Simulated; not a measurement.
**A convergence test on TlBr (Pm-3m): k mesh of the hybrid**

Wanted: the cheapest k mesh of the hybrid that holds the HSE06 gap of TlBr (Pm-3m).

Program: the unnamed code. Level of theory: DFT, HSE06, plane waves, PAW; PAW set soft_1. Results are calculated unless marked as measured.

### Step 1. The starting structure

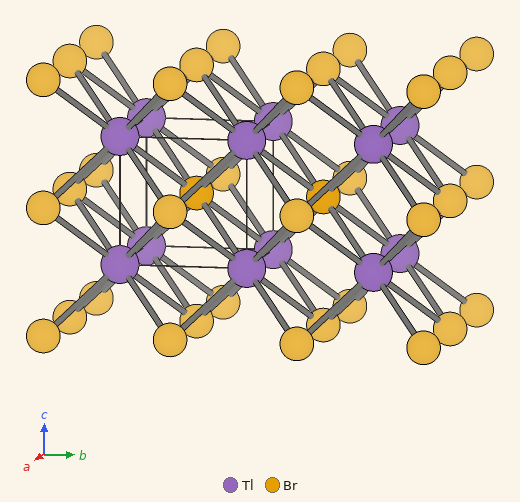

The cell as given, slightly off an axis (thallium purple, bromine orange). 1×2×1 cells are drawn. Some periodic images of atoms are drawn too.

The cell and positions come from the Crystallography Open Database and are kept as given unless a step says otherwise. Spin-orbit coupling is left out unless a step names it.

### Step 2. k mesh of the hybrid: 2×2×2

input.yaml reads:

```yaml
crystal:
  lattice:
    - [3.98, 0.0, 0.0]
    - [0.0, 3.98, 0.0]
    - [0.0, 0.0, 3.98]
  atoms:
    - { symbol: Tl, position: [0.0, 0.0, 0.0] }
    - { symbol: Br, position: [0.5, 0.5, 0.5] }
kpoints:
  mp_grid: { grid: [2, 2, 2] }
  band_path:
    path: [[0.0, 0.0, 0.0], [0.0, 0.5, 0.0], [0.5, 0.5, 0.0], [0.5, 0.5, 0.5]]
    npoints: 1
hamiltonian:
  xc: hse06
  pseudopotentials: { kind: paw, paw: { folder: soft_1 } }
scf:
  occupations: { method: fixed }
  n_extra_bands: 4
output:
  eigenvalues: true
```

Started as:

```
dft run input.yaml --threads 24 --pin off --max-ram 82944MiB --backend cuda --events-out ev --progress --plain --runs-dir out --devices 1 --max-vram 78GiB
```

Numbers of over 12 decimals in the logs are rounded to 6 here.

What it wrote:

```text
scf.n_extra_bands = 4 over 10 filled bands (N_el = 20.0): the run solves 14 bands
exact exchange: scf.exx.singularity resolves to wigner_seitz, which cuts the screened interaction at the faces of the exchange supercell's Wigner-Seitz cell, so that each pair interacts once, at the shortest of its separations (the periodic images that this leaves out come, for a point-like exchange hole, to about 0.056 eV on a filled level). The cut falls within the interaction's reach, and what an exchange supercel [...]
GPUs: using 1 of 1 available (devices: 1).
Engine: dft, aarch64-unknown-linux-gnu
Pseudopotentials: kind: paw
Pseudopotential: Tl, paw, valence charge 13, recommended cutoff 420 eV (normal), soft_1/Tl.paw
Pseudopotential: Br, paw, valence charge 7, recommended cutoff 420 eV (normal), soft_1/Br.paw
Functional definition: HSE06
  parameter a = 0.25
  parameter omega = 0.11/bohr
  exchange = pbe_x - a*pbe_x_sr(omega) + a*exact_x_sr(omega)
  correlation = pbe_c
davidson cushion auto → on  (no smearing: the cushion is to keep the highest requested band from converging to the state above it; pin scf.eigensolver.cushion to override)
device memory: the entry about to start is reckoned to put 1.0 GiB on a device that reports 175.9 GiB free (of which the cap on the GPU budget leaves the run 78.0 GiB)
GPU FFT provider: cuFFT
GPU libraries: cuBLAS 13.8.1, cuFFT 12.4.0, cuSOLVER 12.3.2
GPU matrix products: emulated (plane waves: as basis.precision tells), large ones in fixed point in workspaces of 1.00 GiB
Crystal: 2 atoms, lattice volume = 63.045 Å³
Basis set: ecut = 420 eV, 1237 PW (Γ)
Bands: 14, of which v1, the nominal top of the filled ones, is band 10 counted from 1 (9 counted from 0)
Symmetry: 48 space group operations
Space group: Pm-3m (ITA 221), of the structure as read, at distance tolerance 4.0e-5 Å
k-points: 4 of 8
Non-local potential: Tl, projectors of the file, l = 0: 2, l = 1: 2, l = 2: 2, l = 3: 1
Non-local potential: Br, projectors of the file, l = 0: 2, l = 1: 2, l = 2: 2
PAW form: soft (Blöchl's): semilocal exchange-correlation on the pseudo side does not see the compensation charge
PAW frozen core: Tl, regenerated for the run's functional, and the local potential with it (the file was generated under x = pbe(κ = 0.804, μ = 0.219515), c = pbe(β = 0.066725))
PAW frozen core: Br, regenerated for the run's functional, and the local potential with it (the file was generated under x = pbe(κ = 0.804, μ = 0.219515), c = pbe(β = 0.066725))
PAW one-centre angular grid: Tl, 590 points (default); XC on 64 Gauss nodes
PAW one-centre angular grid: Br, 110 points (default); XC on 64 Gauss nodes
Initial density: superposition of atomic densities (chi_scale 0.1, normalization cell, long waves kept (reshape's long-wave potential 0.00 eV rms))
Initial wavefunctions: pseudopotential atomic-orbital guess
GPU buffer pool allocated for 19683 grid points (all kernels)
GPU transforms: local potential and band sums: pruned to the plane-wave sphere, on 27×27×27
Functional: x = pbe(κ = 0.804, μ = 0.219515), c = pbe(β = 0.066725), warm-up for x = pbe(κ = 0.804, μ = 0.219515) + 0.25 (exact − pbe) at short range (hse, ω = 0.207870 Å⁻¹), c = pbe(β = 0.066725); HSE06 as pw.x's `hse` composes it (authors' and Libxc's form: `xc: wpbeh`)
SCF iter   1: F=—  HF=-14230.944756 eV  |F-HF|=—  |Δ(HF+E_count)|=         —  Δρ=2.72e-2  dr2=7.12e-1  ethr=1.00e-1  ⟨swp⟩=6.5  Hψ=168  notcnv=0
preconditioner: auto → none  [insulator: Δε(μ)=1.358 eV  Ē_g=13.637 eV  n_scr=18 (ndim 8)  ℏωp=20.9 eV  f_vac=0.000]
iter 2 solved again at ethr=1.40e-4 eV; its pass at ethr=3.56e-3 eV (dr2=2.80e-2 eV) is discarded
SCF iter   2: F=—  HF=-14230.682685 eV  |F-HF|=—  |Δ(HF+E_count)|=   2.62e-1  Δρ=7.66e-3  dr2=2.80e-2  ethr=1.40e-4  ⟨swp⟩=3.0  Hψ=315  notcnv=0
SCF iter   3: F=—  HF=-14230.681886 eV  |F-HF|=—  |Δ(HF+E_count)|=   7.99e-4  Δρ=3.81e-3  dr2=5.61e-3  ethr=1.40e-4  ⟨swp⟩=2.8  Hψ=132  notcnv=0
[...]
Frozen-core exchange: fock
SCF iter   1: F=—  HF=-14235.992517 eV  |F-HF|=—  |Δ(HF+E_count)|=         —  Δρ=5.23e-3  dr2=1.73e-2  ethr=1.70e-7  ⟨swp⟩=7.5  Hψ=319  notcnv=0
preconditioner: auto → none  [insulator: Δε(μ)=2.547 eV  Ē_g=14.900 eV  n_scr=18 (ndim 8)  ℏωp=20.9 eV  f_vac=0.000]
SCF iter   2: F=—  HF=-14235.985315 eV  |F-HF|=—  |Δ(HF+E_count)|=   7.20e-3  Δρ=1.41e-3  dr2=1.14e-3  ethr=1.70e-7  ⟨swp⟩=5.0  Hψ=250  notcnv=0
SCF iter   3: F=—  HF=-14235.989102 eV  |F-HF|=—  |Δ(HF+E_count)|=   3.79e-3  Δρ=7.68e-4  dr2=3.34e-4  ethr=1.70e-7  ⟨swp⟩=4.8  Hψ=214  notcnv=0
SCF iter   4: F=—  HF=-14235.988961 eV  |F-HF|=—  |Δ(HF+E_count)|=   1.40e-4  Δρ=1.06e-4  dr2=7.81e-6  ethr=1.70e-7  ⟨swp⟩=3.2  Hψ=185  notcnv=0
SCF iter   5: F=-14235.988959 eV  HF=-14235.988959 eV  |F-HF|=2.26e-8  |Δ(HF+E_count)|=   1.72e-6  Δρ=6.97e-6  dr2=2.03e-6  ethr=2.90e-8  ⟨swp⟩=3.0  Hψ=143  notcnv=0
SCF 2 stopped early in 5 iterations: F = -14235.988959 eV  dr2 = 2.03e-6
  greatest PAW one-centre occupation: 0.968 electrons in one spin orbital (limit 2), on the Tl atom at site 0 (counted from 0), in its partial waves of l = 2
hybrid outer 1: dexx = +4.144e-3 eV, tail = 1.27e-5 eV
GPU FFT provider: cuFFT
GPU libraries: cuBLAS 13.8.1, cuFFT 12.4.0, cuSOLVER 12.3.2
GPU matrix products: emulated (plane waves: as basis.precision tells), large ones in fixed point in workspaces of 1.00 GiB
GPU buffer pool allocated for 19683 grid points (all kernels)
GPU transforms: local potential and band sums: pruned to the plane-wave sphere, on 27×27×27
Exchange kernel: α = 0.2500, screened, ω = 0.2079 Å⁻¹, Wigner–Seitz truncation, v(0) = 775.3778 eV·Å³, q-mesh 2×2×2, nearest image of the exchange supercell L = 7.96 Å, pair-density grid 18×18×18, without the augmentation charges, whose exchange is taken in its separable form by FFT convolution over the k-point mesh (sized by the pseudopotential files, 27×27×27 at the most), smooth part of the exact exchange by density-matrix convolution in up to 314.3 MiB of GPU memory as planned if the GPU has room (build and FFT work areas not counted)
Frozen-core exchange: fock
SCF iter   1: F=—  HF=-14235.988940 eV  |F-HF|=—  |Δ(HF+E_count)|=         —  Δρ=2.27e-5  dr2=4.25e-7  ethr=3.17e-7  ⟨swp⟩=3.0  Hψ=132  notcnv=0
preconditioner: auto → none  [insulator: Δε(μ)=2.519 eV  Ē_g=14.836 eV  n_scr=18 (ndim 8)  ℏωp=20.9 eV  f_vac=0.000]
iter 2 solved again at ethr=5.96e-11 eV; its pass at ethr=1.70e-9 eV (dr2=1.19e-8 eV) is discarded
SCF iter   2: F=-14235.988940 eV  HF=-14235.988940 eV  |F-HF|=1.75e-9  |Δ(HF+E_count)|=   6.50e-9  Δρ=8.36e-6  dr2=2.08e-8  ethr=5.96e-11  ⟨swp⟩=2.0  Hψ=320  notcnv=0
SCF 3 converged in 2 iterations: F = -14235.988940 eV  dr2 = 2.08e-8
hybrid outer 2: dexx = +1.057e-7 eV, tail = 4.62e-8 eV, Δε = 3.05e-3 eV (about 2.42e-4 eV left of the loop's levels)
device memory: the entry about to start is reckoned to put 0.3 GiB on a device that reports 175.4 GiB free (of which the cap on the GPU budget leaves the run 78.0 GiB)
NSCF: frozen V_eff on 4 k-points
hybrid SCF converged: 2 outer / 7 inner (+5 warm-up), last move |dexx| = 1.06e-7 eV, tail = 4.62e-8 eV
Stability not checked: this state was not tested for a lower state beside it, because the functional holds exact exchange (a hybrid, or Hartree-Fock), whose exchange loop this test does not read (fock_operator; see scf.lower_state_search)
Free energy (F): -14235.988941 eV
Frozen-core exchange: fock
Harris-Foulkes:  -14235.988941 eV  (|F-HF|=1.75e-9)
Internal energy: -14235.988941 eV  (E = F + TS)
E sigma→0 (E₀):  -14235.988941 eV
Fermi energy:    4.876170 eV
--- Per-component energies (eV) ---
  E_band       = -66.263521
  E_kinetic    = 398.739982
  E_local      = -1137.885990  (includes V_loc(G=0)·N_el)
  E_nonlocal   = 367.098095
  E_hartree    = 406.666280
  E_xc         = -306.178985
  E_vxc        = -187.261279  (∫ρ·V_xc dr)
  E_exx        = -41.220371  (= α·E_x^exact, valence–valence)
  E_paw        = -12540.397796  (= ΣΔE_a)
  E_vpaw       = -237.846881  (= ΣTr[D̂ρ^β])
  E_aug_tail   = -0.000046  (compensation charges beyond the density's cutoff)
  E_ewald      = -1382.950630
  E_core_change = 0.140521  (= ΣΔE_core)
  E_smearing   = -0.000000  (= −TS)
  E_closure    = -0.000000  (closes the sum)
  Σ components = -14235.988941   (vs F -14235.988941, Δ=0.00e0)
--- Band table (eV) ---
  k-point 0: bands = [... 6 lower, -0.0447, 3.3167, 3.3167, 3.3167, 12.6967, 12.6967, 13.0597, 13.0597]
  k-point 1: bands = [... 6 lower, -1.2092, 3.8516, 3.8516, 4.8762, 7.3951, 11.4463, 11.4463, 13.7729]
  k-point 2: bands = [... 6 lower, 0.8558, 1.6095, 1.6095, 3.9487, 10.5534, 10.5534, 13.1936, 13.4742]
  k-point 3: bands = [... 6 lower, 1.9292, 2.6531, 2.6531, 2.6531, 7.6109, 7.6109, 7.6109, 18.8698]
```

It took 2.5 s on 1 × NVIDIA GB200 (shared by 2 runs) with 24 threads of Arm Neoverse V2, shared host; peak memory 1.1 GiB.

In the SCF lines HF is the Harris–Foulkes energy and dr2 the Hartree energy of the density residual, in eV; the loop may stop once dr2 is under the threshold and the program's other checks hold. Hψ counts applications of the Hamiltonian.

This step gave:

```yaml
gap: 2.519 eV
valence_top_at: X
conduction_bottom_at: X
least_direct_gap: 2.519 eV
exact_exchange_fraction: 0.25
```

The gap is direct, at (0.000, 0.500, 0.000).

### Step 3. k mesh of the hybrid: 4×4×4

input.yaml, as its differences from that of step 2:

```diff
@@ -9,3 +9,3 @@
 kpoints:
-  mp_grid: { grid: [2, 2, 2] }
+  mp_grid: { grid: [4, 4, 4] }
   band_path:
```

What it wrote:

```text
[...]
GPUs: using 1 of 1 available (devices: 1).
[...]
GPU FFT provider: cuFFT
GPU libraries: cuBLAS 13.8.1, cuFFT 12.4.0, cuSOLVER 12.3.2
[...]
Crystal: 2 atoms, lattice volume = 63.045 Å³
Basis set: ecut = 420 eV, 1237 PW (Γ)
Bands: 14, of which v1, the nominal top of the filled ones, is band 10 counted from 1 (9 counted from 0)
[... 1 set-up line as in the run before ...]
[...]
k-points: 10 of 64
[...]
Internal energy: -14236.432924 eV  (E = F + TS)
E sigma→0 (E₀):  -14236.432924 eV
Fermi energy:    4.763876 eV
[...]
--- Band table (eV; the first three rows and the last of 10) ---
  k-point 0: bands = [... 6 lower, -0.0682, 3.1570, 3.1570, 3.1570, 12.5849, 12.5849, 13.0529, 13.0529]
  k-point 1: bands = [... 6 lower, -0.6915, 3.4061, 3.4061, 3.7193, 9.6460, 12.2288, 12.2288, 12.9830]
  k-point 2: bands = [... 6 lower, -1.2517, 3.6823, 3.6823, 4.7639, 7.3118, 11.4420, 11.4420, 13.6436]
  k-point 9: bands = [... 6 lower, 2.0201, 2.4585, 2.4585, 2.4585, 7.5793, 7.5793, 7.5793, 18.7414]
[key lines of the parts left out:]
Free energy (F): -14236.432924 eV
```

Elapsed: 3.2 s, on 1 × NVIDIA GB200 (shared by 2 runs) with 24 threads; peak memory 1.1 GiB.

This step gave:

```
gap                  : 2.548 eV
valence top at       : X
conduction bottom at : X
least direct gap     : 2.548 eV
```

The gap is 2.548 eV, +0.029 eV from the run before at this level.

### Step 4. k mesh of the hybrid: 6×6×6

input.yaml, as its differences from that of step 3:

```diff
@@ -9,3 +9,3 @@
 kpoints:
-  mp_grid: { grid: [4, 4, 4] }
+  mp_grid: { grid: [6, 6, 6] }
   band_path:
```

What it wrote:

```text
[...]
GPUs: using 1 of 1 available (devices: 1).
[...]
GPU FFT provider: cuFFT
GPU libraries: cuBLAS 13.8.1, cuFFT 12.4.0, cuSOLVER 12.3.2
[...]
Crystal: 2 atoms, lattice volume = 63.045 Å³
Basis set: ecut = 420 eV, 1237 PW (Γ)
Bands: 14, of which v1, the nominal top of the filled ones, is band 10 counted from 1 (9 counted from 0)
[... 1 set-up line as in the run before ...]
[...]
k-points: 20 of 216
[...]
Internal energy: -14236.441786 eV  (E = F + TS)
E sigma→0 (E₀):  -14236.441786 eV
Fermi energy:    4.759604 eV
[...]
--- Band table (eV; the first three rows and the last of 20) ---
  k-point 0: bands = [... 6 lower, -0.0685, 3.1498, 3.1498, 3.1498, 12.5805, 12.5805, 13.0528, 13.0528]
  k-point 1: bands = [... 6 lower, -0.3901, 3.2715, 3.2715, 3.4037, 10.8398, 12.6363, 12.6363, 12.7621]
  k-point 2: bands = [... 6 lower, -0.9794, 3.5332, 3.5332, 4.1187, 8.5389, 11.8314, 11.8314, 13.2509]
  k-point 19: bands = [... 6 lower, 2.0240, 2.4503, 2.4503, 2.4503, 7.5784, 7.5784, 7.5784, 18.7359]
[key lines of the parts left out:]
Free energy (F): -14236.441786 eV
```

Run time: 5 s. Hardware: 1 × NVIDIA GB200 (shared by 2 runs) with 24 threads; peak memory 1.2 GiB; 13 s of CPU time.

This step gave:

```yaml
gap: 2.548 eV
valence_top_at: X
conduction_bottom_at: X
least_direct_gap: 2.548 eV
```

The gap is 2.548 eV, as in the run before at this level.

### Step 5. The series

Differences are against the last row; a negative gap means that bands overlap, and a run with a band path holds that path's time. Times are wall times on 1 × NVIDIA GB200 (shared by 2 runs) with 24 threads of Arm Neoverse V2, shared host, good to a factor of about two.

| k mesh of the hybrid | gap (eV) | direct gap (eV) | gap error (eV) | energy error (meV/atom) | irreducible k | time |
| --- | --- | --- | --- | --- | --- | --- |
| 2×2×2 | 2.519 | 2.519 | −0.029 | +226.4 | 4 | 2.5 s |
| 4×4×4 | 2.548 | 2.548 | +0.0003 | +4.4 | 10 | 3.2 s |
| 6×6×6 | 2.548 | 2.548 | +0.000 | +0.0 | 20 | 5 s |

### Step 6. Outcome

| Item | Value |
| --- | --- |
| 2×2×2 | 2.519 eV |
| 4×4×4 | 2.548 eV |
| 6×6×6 | 2.548 eV |

What this shows: The gap holds to 0.02 eV from 4×4×4 on. At 2×2×2 the gap is off by −0.029 eV and the energy by +226 meV/atom. The gap is read over the mesh and added points near the edges, so meshes differ mainly through the density and, for a hybrid, the exchange operator.

[Paths, hosts, dates, memory and timing lines, banners, echoed tables and standing remarks are left out of the program output.]

[Logs are printed without paths, hosts, clocks, repeated set-up lines and the standing remarks that a program may print on its own settings, such as how far it seeks lower states.]

[Runs of the session that timed out or met a known fault of the program may be left out.]

[Cells called generated may have been cut or substituted from an entry of the Crystallography Open Database or the Materials Project.]

[Hosts, paths, dates, database ids (printed as entryN), source tags and the programs' standing remarks are cut or masked in the printed files.]
